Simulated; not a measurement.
# BeCo (Pm-3m): which electronic and magnetic state is lowest, part 2 of 2

Aim: start BeCo (Pm-3m) from several magnetic orders or shell fillings at one geometry and see which ends lowest.

DFT PBE, scalar-relativistic, plane waves, PAW. The steps go on from the part before.

### Step 4. Antiferromagnetic, doubled cell, propagation vector (0, 1/2, 1/2)

The input, input.yaml:

```yaml
crystal:
  lattice:
    - [2.6060019134, 0.0, 0.0]
    - [0.0, 2.6060019134, 2.6060019134]
    - [0.0, 0.0, 5.2120038268]
  atoms:
    - { symbol: Be, position: [0.0, 0.0, 0.0] }
    - { symbol: Co, position: [0.5, 0.5, 0.0], spin: 1.5 }
    - { symbol: Be, position: [0.0, 0.0, 0.5] }
    - { symbol: Co, position: [0.5, 0.5, 0.5], spin: -1.5 }
basis:
  ecutwfc: 420
  ecutrho_ratio: 4
kpoints:
  mp_grid: { grid: [14, 14, 7] }
hamiltonian:
  xc: pbe
scf:
  occupations: { method: gaussian, width: 0.05 }
output:
  forces: true
  stress: true
  eigenvalues: true
  populations: true
magnetization:
  spin_polarized: true
```

Launch:

```sh
$ dft run input.yaml --threads 4 --pin off --max-ram 9216MiB --backend cpu --events-out ev --progress --plain --runs-dir out
```

Log, shortened:

```text
Warning: RAYON_NUM_THREADS=4 ignored (pool sized by the plan → 4); use --threads N
[...]
Pseudopotentials: kind: paw
Pseudopotential: Be, paw, valence charge 2, recommended cutoff 420 eV (normal), Be.paw
Pseudopotential: Co, paw, valence charge 17, recommended cutoff 420 eV (normal), Co.paw
Functional definition: PBE
[...]
Crystal: 4 atoms, lattice volume = 35.396 Å³
Basis set: ecut = 420 eV, 697 PW (Γ), exchange–correlation on 36×50×72 points (8 copies of the dense FFT grid, shifted against one another)
Bands: 25, of which v1, the nominal top of the filled ones, is band 19 counted from 1 (18 counted from 0)
Symmetry: 16 space group operations
Space group: P4/mmm (ITA 123), of the structure as read, at distance tolerance 3.3e-5 Å
Magnetic group: BNS 123.349 (UNI 1009), of the structure as read, at distance tolerance 3.3e-5 Å
k-points: 160 of 1372
[...]
Starting moments: Σ|m| = 3 μB on 2 of 4 sites
Starting magnetic order: antiferromagnet; a translation exchanges its spin sublattices: spin-degenerate at every k-point
[...]
WARN: the starting moments were not kept: 1 of 2 ended reversed and 1 kept their direction, counting a site from 0.1 of the cell's largest site moment. The largest reversed, site 1 (counted from 0, in the order of the report's site_moments_mub), started with +1.5 μB and closes at -4.1e-1 [...]
Per-site moments (μB) at R_I (Å): [(0.021037468502715043, 0.9309563419675426), (-0.41030057491021066, 0.9309563419675426), (0.021037468502714974, 0.9309563419675426), (-0.4103071639933828, 0.9309563419675426)]
Free energy (F): -10439.023395 eV
[...]
E sigma→0 (E₀):  -10439.021479 eV
Entropy (-TS):   -0.003833 eV (-0.958 meV/atom)
Fermi energy:    14.428353 eV
[...]
--- Forces (eV/Å), atoms counted from 1 ---
  atom   1  Be     0.00000000    -0.00000000     0.00000000
  atom   2  Co     0.00000000     0.00000000    -0.00000000
  atom   3  Be     0.00000000     0.00000000    -0.00000000
  atom   4  Co    -0.00000000     0.00000000     0.00000000
[...]
--- Stress (GPa, compression-positive) ---
       -3.037675       0.000000       0.000000
        0.000000      -3.037653       0.000000
        0.000000       0.000000      -3.037653
  P = ⅓ Tr σ = -3.0377 GPa (-30.377 kbar)
--- Band table (eV; the first three rows and the last of 320) ---
[... band rows left out ...]
[...]
--- Löwdin populations: 4 sites ---
  site symbol       q [e]    m [muB]
     0     Be      1.0288     0.0059
     1     Co     17.2189    -0.4161
     2     Be      1.0288     0.0059
     3     Co     17.2189    -0.4161
  spilling = 0.039594 (of n_electrons = 38.000000)
```

Wall time 73 s (4 threads of Intel Xeon at 2.50GHz (Skylake/Cascade Lake), shared host); peak memory 1.1 GiB.

Result: volume 8.849 Å³/atom, pressure -3.04 GPa, no gap, moments in the atoms' spheres Co -0.41 μB.

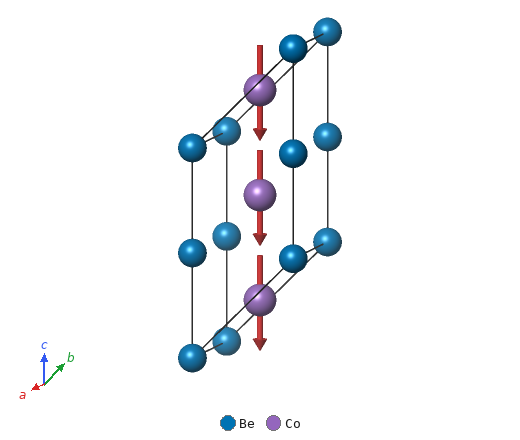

Spin moments on the atoms; the longest arrow is 0.41 μB, and the direction is arbitrary without spin–orbit coupling.

### Step 5. Antiferromagnetic, doubled cell, propagation vector (1/2, 1/2, 1/2)

The input, input.yaml:

```yaml
crystal:
  lattice:
    - [2.6060019134, 0.0, 2.6060019134]
    - [0.0, 2.6060019134, 2.6060019134]
    - [0.0, 0.0, 5.2120038268]
  atoms:
    - { symbol: Be, position: [0.0, 0.0, 0.0] }
    - { symbol: Co, position: [0.5, 0.5, 0.75], spin: 1.5 }
    - { symbol: Be, position: [0.0, 0.0, 0.5] }
    - { symbol: Co, position: [0.5, 0.5, 0.25], spin: -1.5 }
basis:
  ecutwfc: 420
  ecutrho_ratio: 4
kpoints:
  mp_grid: { grid: [14, 14, 7] }
hamiltonian:
  xc: pbe
scf:
  occupations: { method: gaussian, width: 0.05 }
output:
  forces: true
  stress: true
  eigenvalues: true
  populations: true
magnetization:
  spin_polarized: true
```

Launch:

```sh
$ dft run input.yaml --threads 4 --pin off --max-ram 9216MiB --backend cpu --events-out ev --progress --plain --runs-dir out
```

Log, shortened:

```text
Warning: RAYON_NUM_THREADS=4 ignored (pool sized by the plan → 4); use --threads N
[...]
Pseudopotentials: kind: paw
Pseudopotential: Be, paw, valence charge 2, recommended cutoff 420 eV (normal), Be.paw
Pseudopotential: Co, paw, valence charge 17, recommended cutoff 420 eV (normal), Co.paw
Functional definition: PBE
[...]
Crystal: 4 atoms, lattice volume = 35.396 Å³
Basis set: ecut = 420 eV, 701 PW (Γ), exchange–correlation on 50×50×72 points (8 copies of the dense FFT grid, shifted against one another)
Bands: 25, of which v1, the nominal top of the filled ones, is band 19 counted from 1 (18 counted from 0)
Symmetry: 48 space group operations
Space group: Fm-3m (ITA 225), of the structure as read, at distance tolerance 3.3e-5 Å
Magnetic group: BNS 225.121 (UNI 1623), of the structure as read, at distance tolerance 3.3e-5 Å
k-points: 60 of 1372
[...]
Starting moments: Σ|m| = 3 μB on 2 of 4 sites
Starting magnetic order: antiferromagnet; a translation exchanges its spin sublattices: spin-degenerate at every k-point
[...]
WARN: the starting moments were not kept: 1 of 2 ended reversed and 1 kept their direction, counting a site from 0.1 of the cell's largest site moment. The largest reversed, site 1 (counted from 0, in the order of the report's site_moments_mub), started with +1.5 μB and closes at -4.1e-1 [...]
Per-site moments (μB) at R_I (Å): [(0.021036913458201075, 0.9309563419675426), (-0.4103076421327459, 0.9309563419675426), (0.021036913458201065, 0.9309563419675426), (-0.41030374602597347, 0.9309563419675426)]
Free energy (F): -10439.023395 eV
[...]
E sigma→0 (E₀):  -10439.021479 eV
Entropy (-TS):   -0.003833 eV (-0.958 meV/atom)
Fermi energy:    14.428340 eV
[...]
--- Forces (eV/Å), atoms counted from 1 ---
  atom   1  Be    -0.00000000     0.00000000     0.00000000
  atom   2  Co     0.00000000    -0.00000000    -0.00000000
  atom   3  Be    -0.00000000     0.00000000     0.00000000
  atom   4  Co     0.00000000    -0.00000000     0.00000000
[...]
--- Stress (GPa, compression-positive) ---
       -3.037353       0.000000       0.000000
       -0.000000      -3.037353       0.000000
        0.000000       0.000000      -3.037353
  P = ⅓ Tr σ = -3.0374 GPa (-30.374 kbar)
--- Band table (eV; the first three rows and the last of 120) ---
[... band rows left out ...]
[...]
--- Löwdin populations: 4 sites ---
  site symbol       q [e]    m [muB]
     0     Be      1.0288     0.0059
     1     Co     17.2189    -0.4161
     2     Be      1.0288     0.0059
     3     Co     17.2189    -0.4161
  spilling = 0.039594 (of n_electrons = 38.000000)
```

Run time: 34 s. Hardware: 4 threads of Intel Xeon at 2.50GHz (Skylake/Cascade Lake), shared host; peak memory 0.63 GiB.

In short: volume 8.849 Å³/atom, pressure -3.04 GPa, no gap, moments in the atoms' spheres Co -0.41 μB.

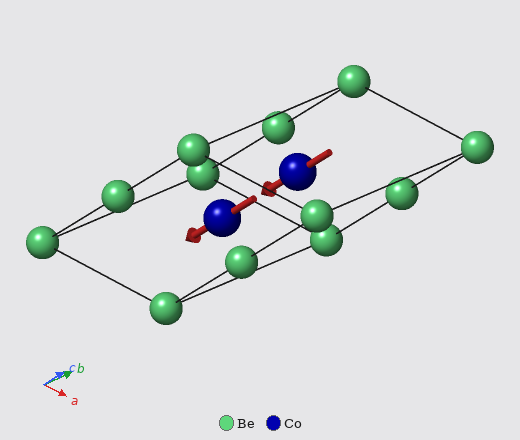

Spin moments on the atoms; the longest arrow is 0.41 μB, and the direction is arbitrary without spin–orbit coupling.

### Step 6. Small parallel starting moments

The input, input.yaml:

```yaml
crystal:
  lattice:
    - [2.6060019134, 0.0, 0.0]
    - [0.0, 2.6060019134, 0.0]
    - [0.0, 0.0, 2.6060019134]
  atoms:
    - { symbol: Be, position: [0.0, 0.0, 0.0] }
    - { symbol: Co, position: [0.5, 0.5, 0.5], spin: 0.5 }
basis:
  ecutwfc: 420
  ecutrho_ratio: 4
kpoints:
  mp_grid: { grid: [14, 14, 14] }
hamiltonian:
  xc: pbe
scf:
  occupations: { method: gaussian, width: 0.05 }
output:
  forces: true
  stress: true
  eigenvalues: true
  populations: true
magnetization:
  spin_polarized: true
```

Launch:

```sh
$ dft run input.yaml --threads 4 --pin off --max-ram 9216MiB --backend cpu --events-out ev --progress --plain --runs-dir out
```

Log, shortened:

```text
Warning: RAYON_NUM_THREADS=4 ignored (pool sized by the plan → 4); use --threads N
[...]
Pseudopotentials: kind: paw
Pseudopotential: Be, paw, valence charge 2, recommended cutoff 420 eV (normal), Be.paw
Pseudopotential: Co, paw, valence charge 17, recommended cutoff 420 eV (normal), Co.paw
Functional definition: PBE
[...]
Crystal: 2 atoms, lattice volume = 17.698 Å³
Basis set: ecut = 420 eV, 341 PW (Γ), exchange–correlation on 36×36×36 points (8 copies of the dense FFT grid, shifted against one another)
Bands: 14, of which v1, the nominal top of the filled ones, is band 10 counted from 1 (9 counted from 0)
Symmetry: 48 space group operations
Space group: Pm-3m (ITA 221), of the structure as read, at distance tolerance 2.6e-5 Å
Magnetic group: BNS 221.92 (UNI 1594), of the structure as read, at distance tolerance 2.6e-5 Å
k-points: 120 of 2744
[...]
Starting moments: Σ|m| = 0.5 μB on 1 of 2 sites
[...]
Per-site moments (μB) at R_I (Å): [(-0.021039230896363965, 0.9309563419675426), (0.4103134589538694, 0.9309563419675426)]
Free energy (F): -5219.511698 eV
[...]
E sigma→0 (E₀):  -5219.510740 eV
Entropy (-TS):   -0.001916 eV (-0.958 meV/atom)
Fermi energy:    14.428351 eV
[...]
--- Forces (eV/Å), atoms counted from 1 ---
  atom   1  Be    -0.00000000    -0.00000000    -0.00000000
  atom   2  Co     0.00000000     0.00000000     0.00000000
[...]
--- Stress (GPa, compression-positive) ---
       -3.037401       0.000000       0.000000
        0.000000      -3.037401       0.000000
        0.000000       0.000000      -3.037401
  P = ⅓ Tr σ = -3.0374 GPa (-30.374 kbar)
--- Band table (eV; the first three rows and the last of 240) ---
  k-point 0 ↑: bands = ["-80.2758", "-43.5065", "-43.5065", "-43.5065", "4.8726", "11.6495", "11.6495", "14.1559", "14.1559", "14.1559", "22.0426", "22.0426", "22.0426", "29.5089"]
[...]
--- Löwdin populations: 2 sites ---
  site symbol       q [e]    m [muB]
     0     Be      1.0288    -0.0059
     1     Co     17.2189     0.4161
  spilling = 0.039594 (of n_electrons = 19.000000)
```

It took 7 s on 4 threads of Intel Xeon at 2.50GHz (Skylake/Cascade Lake), shared host; peak memory 0.37 GiB.

Result: volume 8.849 Å³/atom, pressure -3.04 GPa, no gap, moments in the atoms' spheres Co 0.41 μB.

### Step 7. The magnetic starts side by side

Energies have the smearing extrapolated to zero.

| start | from the base state (meV/atom) | gap (eV) | pressure (GPa) | moments in spheres (μB) |
| --- | --- | --- | --- | --- |
| ferromagnetic | 0.0 | metal | -3.04 | Co 0.41 |
| no spin polarisation | 6.5 | metal | -3.41 | none |
| antiferromagnetic, doubled cell, propagation vector (0, 0, 1/2) | 0.0 | metal | -3.04 | Co -0.41 |
| antiferromagnetic, doubled cell, propagation vector (0, 1/2, 1/2) | 0.0 | metal | -3.04 | Co -0.41 |
| antiferromagnetic, doubled cell, propagation vector (1/2, 1/2, 1/2) | 0.0 | metal | -3.04 | Co -0.41 |
| small parallel starting moments | 0.0 | metal | -3.04 | Co 0.41 |

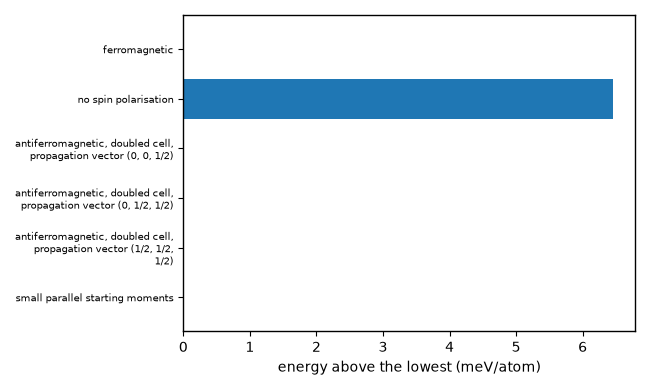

Energy of each magnetic start above the lowest.

Propagation vectors are in units of the typed cell's reciprocal vectors.

### Step 8. Results

The summary covers parts 1 to 2.

```
             quantity                value
lowest magnetic start        ferromagnetic
   next in this table  6.5 meV/atom higher
```

What this shows: The lowest state comes from the start «ferromagnetic», matched within 0.3 meV/atom by «antiferromagnetic, doubled cell, propagation vector (0, 0, 1/2)», «antiferromagnetic, doubled cell, propagation vector (0, 1/2, 1/2)», «antiferromagnetic, doubled cell, propagation vector (1/2, 1/2, 1/2)», «small parallel starting moments»; the next lies 6.5 meV/atom higher and is the one without spin polarisation. The starts «antiferromagnetic, doubled cell, propagation vector (0, 0, 1/2)», «antiferromagnetic, doubled cell, propagation vector (0, 1/2, 1/2)», «antiferromagnetic, doubled cell, propagation vector (1/2, 1/2, 1/2)» ended with parallel moments, so the order typed was lost. Only a few orders and starts were tried, so a lower state isn't excluded.
